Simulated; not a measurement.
## Electronic structure of MgO2 in real space

The calculation's input:

```
crystal:
  lattice:
    - [1.5839843867, 0.914513812, 3.4568788323]
    - [-1.5839843867, 0.914513812, 3.4568788323]
    - [0.0, -1.8290276241, 3.4568788323]
  atoms:
    - { symbol: Mg, position: [0.0, 0.0, 0.0] }
    - { symbol: O, position: [0.4291840376, 0.4291840376, 0.4291840376] }
    - { symbol: O, position: [0.5708159624, 0.5708159624, 0.5708159624] }
basis:
  ecutwfc: 520.0
kpoints:
  mp_grid: { grid: [12, 12, 12] }
hamiltonian:
  xc: pbesol
  pseudopotentials: { kind: paw, paw: { folder: soft_1 } }
scf:
  occupations: { method: gaussian, width: 0.05 }
output:
  forces: true
  stress: true
  eigenvalues: true
  write_density: true
  write_potential: true
  elf: true
  volumetric_format: npy
```

Run with:

```sh
dft run input.yaml --threads 1 --pin off --max-ram 2048MiB --backend cpu --events-out ev --progress --plain --runs-dir out
```

Below, planes, directions and counts refer to the conventional cell (a = 3.17 Å, b = 3.17 Å, c = 10.37 Å, α = 90.00°, β = 90.00°, γ = 120.00°).

Space group R-3m; a structure from a database of computed crystals, not necessarily the ambient phase; PAW files of the earlier set (soft_1).

The calculation used DFT PBEsol, scalar-relativistic, plane waves, PAW.

In a PAW calculation such maps are meaningful between the atoms, not at the nuclei.

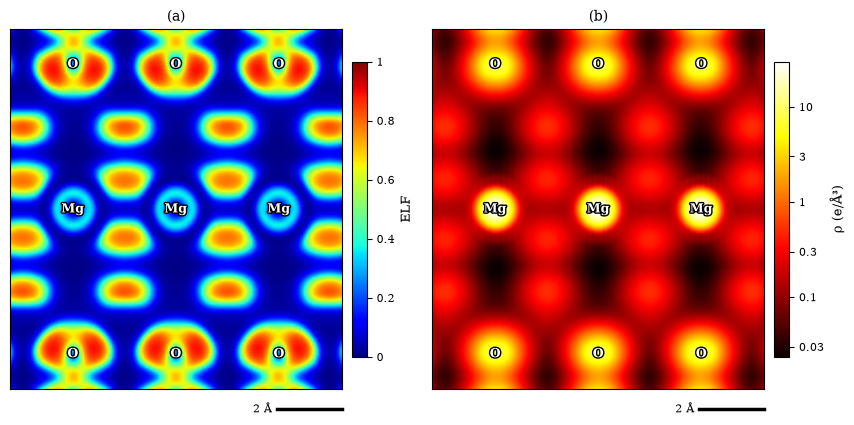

Figure 1. (a) ELF; (b) valence pseudo-density on the (100) plane of the conventional cell.

Q: Describe what can be read from this map.

A:
- Atoms in the plane: Mg and O.
- Atoms just off the plane (Mg, 0.9 Å away and O, 0.9 Å away) can leave unmarked features too.
- Between the atoms the lowest density in this plane is 0.02 e/Å³.

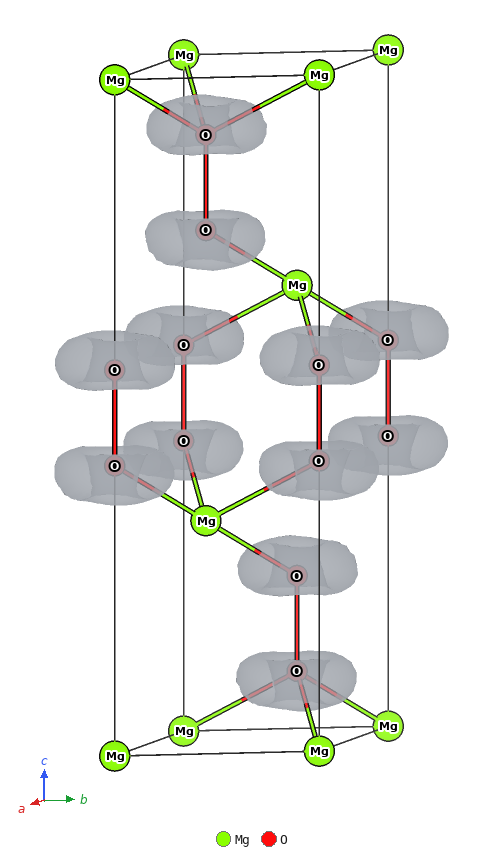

Figure 2. Isosurface of the ELF at 0.8 (grey), seen slightly off an axis. Only the valence region is drawn (cores and ρ < 0.01 e/Å³ removed). Sticks mark near contacts.

Q: What do the ELF domains correspond to?

A: The ELF exceeds this value in six regions wrapped around O (the valence shell of each), counted in one cell of 9 atoms. Regions shared between cells count once. Profiles from the grid: O–O (1.47 Å): the ELF peaks at about 0.70 between the atoms. Mg–O (2.08 Å): the ELF peaks at about 0.90 in the valence shell of O, 0.7 Å from its nucleus, and is about 0.40 at the midpoint: a closed-shell, largely ionic contact.

Q: Does the calculation make it a metal, or give it a gap?

A: It is gapped, with a Kohn–Sham gap of 2.5 eV on the k-point mesh, an upper bound to the gap of this method.

Time and hardware: the PBEsol single point behind this (3 atoms in its input) took 17 s of wall time on one thread of Arm Neoverse N1, with a peak memory of 0.37 GiB. The host was shared, and the program was a development build.
